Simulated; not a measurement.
**Ni3Si: single-point calculation**

Ni3Si (4 atoms in the cell), computed with DFT PBE, scalar-relativistic, plane waves, PAW, spin-polarised.

The structure derives from a Materials Project entry. Figures and captions count atoms from 1; the log counts them from 0 in places.

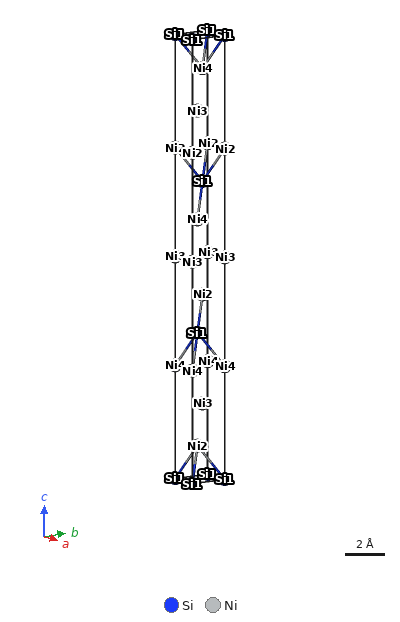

The input geometry (ball-and-stick view of the cell 3 times as large as that of the calculation, set on its symmetry axes, seen slightly off an axis; atoms are numbered from 1 in the order of the input).

## Summary

```csv
quantity,value
outcome,converged
space group (tolerance 0.01 Å),R-3m (166)
electrons treated,58
free energy,−18155.6256 eV
Fermi energy,16.882 eV
gap on the k-point mesh,none (metallic)
net moment of the cell,0.52 μB
integrated absolute moment,0.61 μB
pressure,1.74 GPa
largest force (length of the vector),0.077 eV/Å
hardware,"1 thread of Arm Neoverse V1, 24 GiB of memory available, shared host"
wall time,88 s
peak memory,0.67 GiB
```

## Input file
```yaml
crystal:
  lattice:
    - [1.2928041287, 0.7464008117, 7.661989331]
    - [-1.2928041287, 0.7464008117, 7.661989331]
    - [0.0, -1.4928016234, 7.661989331]
  atoms:
    - { symbol: Si, position: [0.0, 0.0, 0.0] }
    - { symbol: Ni, position: [0.745267, 0.745267, 0.745267], spin: 2.0 }
    - { symbol: Ni, position: [0.5, 0.5, 0.5], spin: 2.0 }
    - { symbol: Ni, position: [0.254733, 0.254733, 0.254733], spin: 2.0 }
basis:
  ecutwfc: 420
kpoints:
  mp_grid: { grid: [12, 12, 12] }
hamiltonian:
  xc: pbe
scf:
  occupations: { method: gaussian, width: 0.1 }
  lower_state_search: "off"
output:
  forces: true
  stress: true
  eigenvalues: true
  populations: true
magnetization:
  spin_polarized: true
```

Command:
```bash
dft run input.yaml --threads 1 --pin off --max-ram 2560MiB --backend cpu --events-out ev --progress --plain --runs-dir out
```

## What the program printed
```
basis.fft_grid_basis auto: the FFT boxes are laid along the combinations [[1, 0, -1], [0, 1, -1], [0, 0, 1]] of the cell's own vectors, 2.586, 2.586 and 7.806 Å long. The dense box has 18×18×54 points. Along the cell's own vectors, as sized, it would have 54×54×54, 9.00 times as many. Of the 12 symmetry operations that the crystal satisfies within crystal.symmetry.tolerance (time reversal apart; of a slab, those that keep its plane) the dense box along the cell's own vectors carries 12, and the one as laid loses 8 of those. basis.fft_grid_basis: typed keeps the cell's own vectors: state it where this run's energies or levels are differenced outside the engine with another run's, or held beside a run that keeps those vectors.
Engine: dft, aarch64-unknown-linux-gnu
Pseudopotentials: kind: paw
Pseudopotential: Si, paw, valence charge 4, recommended cutoff 420 eV (normal), Si.paw
Pseudopotential: Ni, paw, valence charge 18, recommended cutoff 420 eV (normal), Ni.paw
Functional definition: PBE
  parameter kappa = 0.804
  parameter beta = 0.06672455060314922
  exchange = pbe_x(kappa = kappa, mu = beta*pi^2/3)
  correlation = pbe_c(beta = beta)
Crystal: 4 atoms, lattice volume = 44.361 Å³
Basis set: ecut = 420 eV, 889 PW (Γ), FFT grids on a1−a3, a2−a3, a3, exchange–correlation on 36×36×108 points (8 copies of the dense FFT grid, shifted against one another)
Bands: 39, of which v1, the nominal top of the filled ones, is band 29 counted from 1 (28 counted from 0)
Symmetry: 12 space group operations
Space group: R-3m (ITA 166), of the structure as read, at distance tolerance 3.5e-5 Å
Magnetic group: BNS 166.97 (UNI 1327), of the structure as read, at distance tolerance 3.5e-5 Å
k-points: 189 of 1728
Non-local potential: Si, projectors of the file, l = 0: 2, l = 1: 2, l = 2: 2
Non-local potential: Ni, projectors of the file, l = 0: 3, l = 1: 2, l = 2: 3, l = 3: 1
PAW form: soft (Blöchl's): semilocal exchange-correlation on the pseudo side does not see the compensation charge
PAW one-centre angular grid: Si, 110 points (default); XC on 64 Gauss nodes
PAW one-centre angular grid: Ni, 590 points (default); XC on 64 Gauss nodes
Initial density: superposition of atomic densities (chi_scale 0.1, normalization cell)
Starting moments: Σ|m| = 6 μB on 3 of 4 sites
Initial wavefunctions: pseudopotential atomic-orbital guess
Functional: x = pbe(κ = 0.804, μ = 0.2195149727645171), c = pbe(β = 0.06672455060314922)
iter 1 solved again at ethr=2.94e-3 eV; its pass at ethr=3.10e-3 eV (dr2=1.70e0 eV) is discarded
SCF iter   1: F=—  HF=-18154.621956 eV  |F-HF|=—  |Δ(HF+E_count)|=         —  Δρ=1.65e-1 (↑1.15e-1 ↓1.65e-1)  dr2=1.67e0  dr2_m=7.79e0  M=2.058 μB ∫|m|=2.520 μB  β_m=0.30  ethr=2.94e-3  ⟨swp⟩=1.1  Hψ=74210  notcnv=0
Mixer restart at iter 1: flushing history
preconditioner: auto → Kerker (q_TF=auto, 2.853 Å⁻¹)  [metal: Δε(μ)=0.000 eV  Ē_g=10.473 eV  σ=0.100 eV  W_gap=0.00  n_scr=12 (ndim 8)  ℏωp=32.5 eV  f_vac=0.000  D(μ)=5.41/eV (n_scr^D=64)]
spin=Collinear: Kerker preconditioning applied to the charge; magnetization (m = ρ↑ − ρ↓) channel mixes plain (no charge-response kernel on spin).
spin-set hold released at iteration 1 (the charge has settled, or the pull on large starting moments outlasts its swing): the magnetisation degrees of freedom join the quasi-Newton model from the next iteration; the mixer history was flushed
SCF iter   2: F=—  HF=-18155.060265 eV  |F-HF|=—  |Δ(HF+E_count)|=   4.38e-1  Δρ=1.17e-1 (↑9.99e-2 ↓1.17e-1)  dr2=2.30e0  dr2_m=4.30e0  M=1.939 μB ∫|m|=2.360 μB  β_m=0.58  ethr=2.88e-3  ⟨swp⟩=2.4  Hψ=20474  notcnv=0
SCF iter   3: F=—  HF=-18156.607223 eV  |F-HF|=—  |Δ(HF+E_count)|=    1.55e0  Δρ=2.10e-1 (↑7.56e-2 ↓2.10e-1)  dr2=2.96e1  dr2_m=3.31e0  M=1.914 μB ∫|m|=2.283 μB  β_m=0.34  ethr=2.88e-3  ⟨swp⟩=3.0  Hψ=27680  notcnv=0  defer=1204  recentre
SCF iter   4: F=—  HF=-18155.577971 eV  |F-HF|=—  |Δ(HF+E_count)|=    1.03e0  Δρ=9.50e-2 (↑4.02e-2 ↓9.50e-2)  dr2=1.89e0  dr2_m=1.71e0  M=1.282 μB ∫|m|=1.677 μB  β_m=0.39  ethr=2.88e-3  ⟨swp⟩=2.7  Hψ=27271  notcnv=0  defer=1257
SCF iter   5: F=—  HF=-18155.604957 eV  |F-HF|=—  |Δ(HF+E_count)|=   2.70e-2  Δρ=1.71e-2 (↑1.59e-2 ↓1.71e-2)  dr2=7.94e-2  dr2_m=8.81e-2  M=0.887 μB ∫|m|=1.194 μB  β_m=0.41  ethr=2.88e-3  ⟨swp⟩=2.5  Hψ=22349  notcnv=0  defer=1335
SCF iter   6: F=—  HF=-18155.609070 eV  |F-HF|=—  |Δ(HF+E_count)|=   4.11e-3  Δρ=1.15e-2 (↑9.93e-3 ↓1.15e-2)  dr2=5.21e-2  dr2_m=3.49e-2  M=0.783 μB ∫|m|=1.052 μB  β_m=0.71  ethr=1.37e-4  ⟨swp⟩=1.5  Hψ=15240  notcnv=0  defer=1340
SCF iter   7: F=—  HF=-18155.626132 eV  |F-HF|=—  |Δ(HF+E_count)|=   1.71e-2  Δρ=3.96e-3 (↑3.96e-3 ↓3.63e-3)  dr2=1.66e-2  dr2_m=6.12e-4  M=0.610 μB ∫|m|=0.746 μB  β_m=0.85  ethr=8.99e-5  ⟨swp⟩=2.0  Hψ=21512  notcnv=0  defer=1340
SCF iter   8: F=—  HF=-18155.625463 eV  |F-HF|=—  |Δ(HF+E_count)|=   6.69e-4  Δρ=1.23e-3 (↑1.09e-3 ↓1.23e-3)  dr2=1.30e-3  dr2_m=2.30e-4  M=0.567 μB ∫|m|=0.673 μB  β_m=0.82  ethr=2.87e-5  ⟨swp⟩=1.6  Hψ=17073  notcnv=0  defer=1342
SCF iter   9: F=—  HF=-18155.625542 eV  |F-HF|=—  |Δ(HF+E_count)|=   7.90e-5  Δρ=9.61e-4 (↑3.09e-4 ↓9.61e-4)  dr2=2.78e-4  dr2_m=1.06e-4  M=0.550 μB ∫|m|=0.649 μB  β_m=0.91  ethr=2.23e-6  ⟨swp⟩=1.7  Hψ=16228  notcnv=0  defer=1342
SCF iter  10: F=—  HF=-18155.625588 eV  |F-HF|=—  |Δ(HF+E_count)|=   4.63e-5  Δρ=4.13e-4 (↑3.33e-4 ↓4.13e-4)  dr2=3.30e-5  dr2_m=4.14e-5  M=0.541 μB ∫|m|=0.636 μB  β_m=0.82  ethr=4.80e-7  ⟨swp⟩=1.6  Hψ=17270  notcnv=0  defer=1342
SCF iter  11: F=—  HF=-18155.625604 eV  |F-HF|=—  |Δ(HF+E_count)|=   1.60e-5  Δρ=3.12e-4 (↑3.12e-4 ↓8.57e-5)  dr2=3.08e-5  dr2_m=1.38e-5  M=0.533 μB ∫|m|=0.625 μB  β_m=0.91  ethr=5.69e-8  ⟨swp⟩=2.1  Hψ=23510  notcnv=0  defer=1342
SCF iter  12: F=—  HF=-18155.625613 eV  |F-HF|=—  |Δ(HF+E_count)|=   8.90e-6  Δρ=2.60e-4 (↑2.60e-4 ↓1.91e-4)  dr2=8.03e-5  dr2_m=3.40e-6  M=0.525 μB ∫|m|=0.615 μB  β_m=0.84  ethr=5.31e-8  ⟨swp⟩=1.6  Hψ=16320  notcnv=0  defer=1342
SCF iter  13: F=—  HF=-18155.625615 eV  |F-HF|=—  |Δ(HF+E_count)|=   1.85e-6  Δρ=3.29e-4 (↑1.26e-4 ↓3.29e-4)  dr2=8.23e-5  dr2_m=5.34e-6  M=0.522 μB ∫|m|=0.611 μB  β_m=0.91  ethr=5.31e-8  ⟨swp⟩=2.0  Hψ=17766  notcnv=0  defer=1342
SCF iter  14: F=—  HF=-18155.625616 eV  |F-HF|=—  |Δ(HF+E_count)|=   6.66e-7  Δρ=2.86e-4 (↑1.34e-4 ↓2.86e-4)  dr2=7.77e-5  dr2_m=2.54e-6  M=0.520 μB ∫|m|=0.609 μB  β_m=0.88  ethr=5.31e-8  ⟨swp⟩=1.0  Hψ=13372  notcnv=0  defer=1342
SCF iter  15: F=—  HF=-18155.625613 eV  |F-HF|=—  |Δ(HF+E_count)|=   2.61e-6  Δρ=4.94e-5 (↑9.60e-6 ↓4.94e-5)  dr2=1.53e-6  dr2_m=1.73e-7  M=0.519 μB ∫|m|=0.608 μB  β_m=0.91  ethr=5.31e-8  ⟨swp⟩=1.1  Hψ=13402  notcnv=0  defer=1342
SCF iter  16: F=—  HF=-18155.625613 eV  |F-HF|=—  |Δ(HF+E_count)|=   1.63e-8  Δρ=2.09e-5 (↑1.41e-5 ↓2.09e-5)  dr2=4.41e-7  dr2_m=1.34e-8  M=0.518 μB ∫|m|=0.607 μB  β_m=0.81  ethr=2.65e-9  ⟨swp⟩=1.3  Hψ=13742  notcnv=0  defer=1342
SCF iter  17: F=—  HF=-18155.625613 eV  |F-HF|=—  |Δ(HF+E_count)|=   3.53e-8  Δρ=1.38e-5 (↑8.61e-6 ↓1.38e-5)  dr2=2.44e-7  dr2_m=2.81e-9  M=0.518 μB ∫|m|=0.607 μB  β_m=0.73  ethr=7.61e-10  ⟨swp⟩=2.2  Hψ=18146  notcnv=0  defer=1342
iter 18 met the thresholds in force, and the SCF goes on: an eigenvalue changes by 1.36 meV, over its tolerance of 0.50 meV (output.eigenvalues, Limitations)
SCF iter  18: F=-18155.625613 eV  HF=-18155.625613 eV  |F-HF|=3.87e-8  |Δ(HF+E_count)|=   6.60e-9  Δρ=5.42e-6 (↑3.67e-6 ↓5.42e-6)  dr2=3.94e-8  dr2_m=3.24e-10  M=0.518 μB ∫|m|=0.607 μB  β_m=0.57  ethr=1.72e-10  ⟨swp⟩=8.4  Hψ=60099  notcnv=0
SCF iter  19: F=-18155.625613 eV  HF=-18155.625613 eV  |F-HF|=0.00e0  |Δ(HF+E_count)|=   1.42e-9  Δρ=3.23e-7 (↑2.39e-7 ↓3.23e-7)  dr2=6.97e-11  dr2_m=3.48e-12  M=0.518 μB ∫|m|=0.607 μB  ethr=6.79e-11  ⟨swp⟩=2.1  Hψ=35083  notcnv=0
SCF 1 converged in 19 iterations: F = -18155.625613 eV  dr2 = 6.97e-11
  greatest PAW one-centre occupation: 1.001 electrons in one spin orbital (limit 2), on the Ni atom at site 2 (counted from 0), in its partial waves of l = 1
```

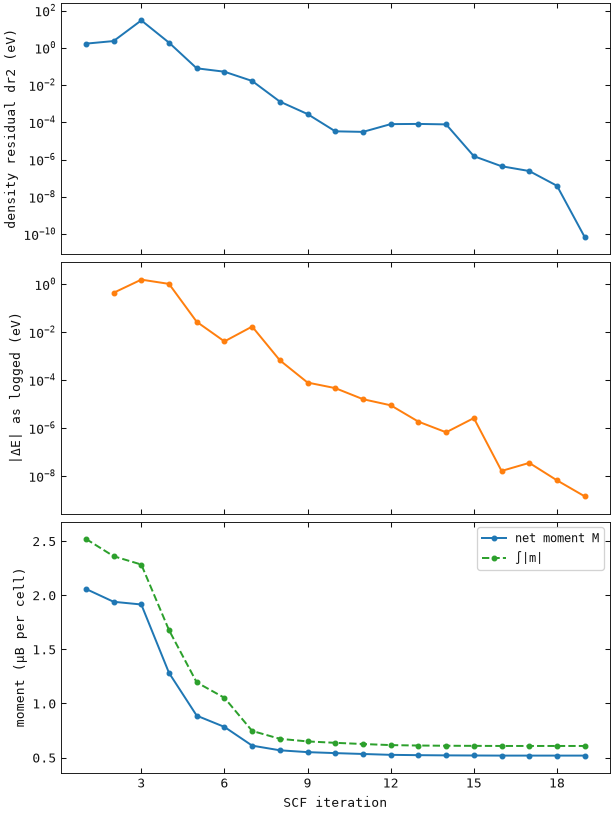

Convergence of the self-consistent field: density residual dr2, size of the energy change and magnetic moment against the SCF iteration. The residual falls unevenly and jumps up by a factor of two or more 2 times on the way down. The net moment goes from 2.1 to 0.5 μB per cell.

```
SCF converged after 19 iterations
an eigenvalue changed by more than its tolerance at an iteration that met the thresholds in force, so the SCF went on 1 time: the last check found none over its tolerance
Magnetization: 0.5182 μB (29.2591 up, 28.7409 down)
Absolute magnetization: 0.6073 μB (∫|ρ↑−ρ↓|, with the PAW one-centre terms)
Spin contamination: 0.0165 ħ² per cell (⟨S²⟩ above its minimum at these occupations)
Per-site moments (μB) at R_I (Å): [(-0.00213299758401478, 0.966750644366412), (0.08200130257537415, 0.9667506443664124), (0.3920776695190623, 1.0375179765380758), (0.08200130257537427, 0.966750644366412)]
Free energy (F): -18155.625613 eV
Harris-Foulkes:  -18155.625613 eV  (|F-HF|=0.00e0)
Internal energy: -18155.605647 eV  (E = F + TS)
E sigma→0 (E₀):  -18155.615630 eV
Entropy (-TS):   -0.019966 eV (-4.991 meV/atom)
Fermi energy:    16.882424 eV
--- Per-component energies (eV) ---
  E_band       = -876.757630
  E_kinetic    = 895.499687
  E_local      = -12612.138527  (includes V_loc(G=0)·N_el)
  E_nonlocal   = 1934.210254
  E_hartree    = 5434.389766
  E_xc         = -312.444462
  E_vxc        = -378.667254  (∫ρ·V_xc dr)
  E_paw        = -5405.142431  (= ΣΔE_a)
  E_vpaw       = -1584.442462  (= ΣTr[D̂ρ^β])
  E_aug_tail   = 0.001507  (compensation charges beyond the density's cutoff)
  E_ewald      = -8089.981441
  E_smearing   = -0.019966  (= −TS)
  E_closure    = -0.000000  (closes the sum)
  Σ components = -18155.625613   (vs F -18155.625613, Δ=0.00e0)
--- Forces (eV/Å), atoms counted from 1 ---
  atom   1  Si    -0.00000000     0.00000000     0.00000000
  atom   2  Ni     0.00000000     0.00000000    -0.07667566
  atom   3  Ni     0.00000000     0.00000000     0.00000000
  atom   4  Ni     0.00000000    -0.00000000     0.07667566
  max |Σ_I F_I| component: 1.39e-17 eV/Å
--- Stress (GPa, compression-positive) ---
        1.910211       0.000000       0.000000
        0.000000       1.910211      -0.000000
        0.000000      -0.000000       1.406340
  P = ⅓ Tr σ = 1.7423 GPa (17.423 kbar)
--- Band table (eV; the first three rows and the last of 378) ---
  k-point 0 ↑: bands = ["-86.3894", "-86.3887", "-86.2354", "-47.0240", "-47.0158", "-46.6251", "-46.6251", "-46.6186", "-46.6186", "-46.5999", "-46.5999", "-46.5325", "3.0883", "8.7819", "9.5063", "12.5114", "14.0298", "14.8714", "14.8714", "14.8752", "14.9099", "14.9099", "14.9904", "14.9904", "15.6282", "15.6282", "15.6675", "15.7120", "15.7120", "16.3386", "16.3386", "20.8829", "28.9130", "28.9130", "28.9599", "29.8377", "29.8377", "31.3207", "35.1847"]
  k-point 1 ↑: bands = ["-86.3885", "-86.3878", "-86.2345", "-47.0225", "-47.0151", "-46.6324", "-46.6274", "-46.6270", "-46.6204", "-46.6072", "-46.6013", "-46.5311", "3.2845", "8.9721", "9.7264", "12.6453", "14.0294", "14.7080", "14.7801", "14.8301", "14.9292", "14.9807", "15.0312", "15.0779", "15.1457", "15.5548", "15.5801", "15.7514", "15.8430", "16.3450", "17.0234", "20.9783", "26.4875", "27.5412", "28.9128", "30.4570", "31.4575", "31.5360", "33.5204"]
  k-point 2 ↑: bands = ["-86.3859", "-86.3854", "-86.2322", "-47.0185", "-47.0130", "-46.6531", "-46.6486", "-46.6336", "-46.6271", "-46.6255", "-46.6052", "-46.5281", "3.8687", "9.5327", "10.3497", "12.9977", "13.9838", "14.3001", "14.4215", "14.6375", "14.8998", "15.0056", "15.1123", "15.2159", "15.3030", "15.4355", "15.4734", "15.8198", "16.0101", "16.3576", "18.0749", "21.2723", "23.4161", "26.1149", "28.2146", "30.1726", "30.7630", "32.1521", "33.1395"]
  k-point 188 ↓: bands = ["-86.2840", "-86.2838", "-85.7543", "-46.8942", "-46.8875", "-46.5297", "-46.5297", "-46.5293", "-46.5293", "-46.1538", "-46.0922", "-46.0922", "3.1022", "8.0721", "11.2365", "11.7389", "14.0132", "14.9507", "14.9507", "15.0429", "15.0809", "15.0809", "15.2110", "15.2415", "15.2415", "15.6444", "15.6444", "15.9890", "15.9890", "16.6251", "16.6251", "23.2211", "25.4461", "28.9194", "28.9194", "29.8336", "29.8336", "33.1943", "35.2035"]
--- Löwdin populations: 4 sites ---
  site symbol       q [e]    m [muB]
     0     Si      4.1315     0.0000
     1     Ni     17.6815     0.0792
     2     Ni     17.8095     0.3840
     3     Ni     17.6815     0.0792
  spilling = 0.012002 (of n_electrons = 58.000000)
```

## File populations.tsv
```
# site	symbol	l	j	q_up	q_dn
# orbitals = lowdin
# n_electrons = 58.000000
# spilling = 0.012002
0	Si	0_3S	-	0.640451	0.639585
0	Si	1_3P	-	1.425301	1.426144
1	Ni	0_3S	-	0.996353	0.996375
1	Ni	0_4S	-	0.385250	0.387687
1	Ni	1_3P	-	2.998108	2.998122
1	Ni	2_3D	-	4.500598	4.418969
2	Ni	0_3S	-	0.998272	0.998305
2	Ni	0_4S	-	0.480126	0.481694
2	Ni	1_3P	-	2.999021	2.998992
2	Ni	2_3D	-	4.619334	4.233724
3	Ni	0_3S	-	0.996353	0.996375
3	Ni	0_4S	-	0.385250	0.387687
3	Ni	1_3P	-	2.998108	2.998122
3	Ni	2_3D	-	4.500598	4.418969
```

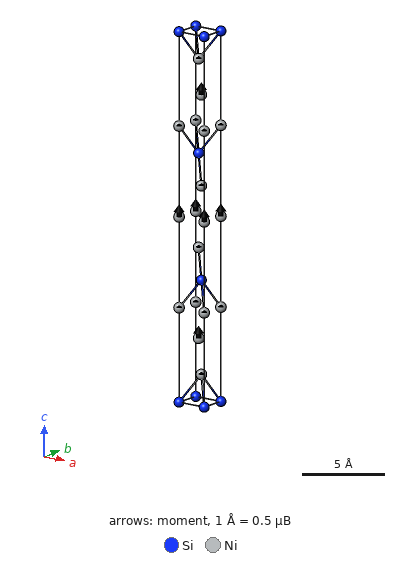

Magnetic moments of the sites as black arrows (ball-and-stick view of the cell 3 times as large as that of the calculation, set on its symmetry axes, seen slightly off an axis); small moments hardly show. The run is collinear, so the axis drawn is arbitrary. Site moments: Ni3 (0.39 μB); Ni2, Ni4 (0.08 μB). They are counted near the atoms and needn't add up to the moment of the cell. Atoms are counted from 1 in the order of the input.

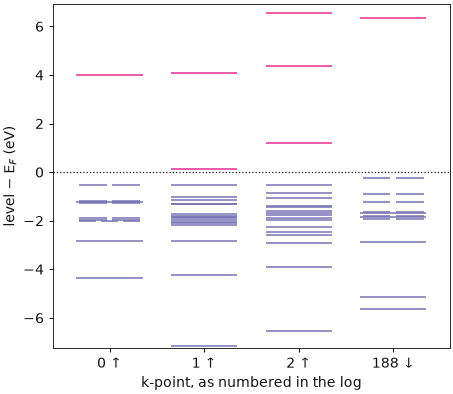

Kohn–Sham levels near the Fermi level (dotted) at the few k-points that the log prints; levels within 0.02 eV of each other stand side by side. The system is metallic on the full mesh.
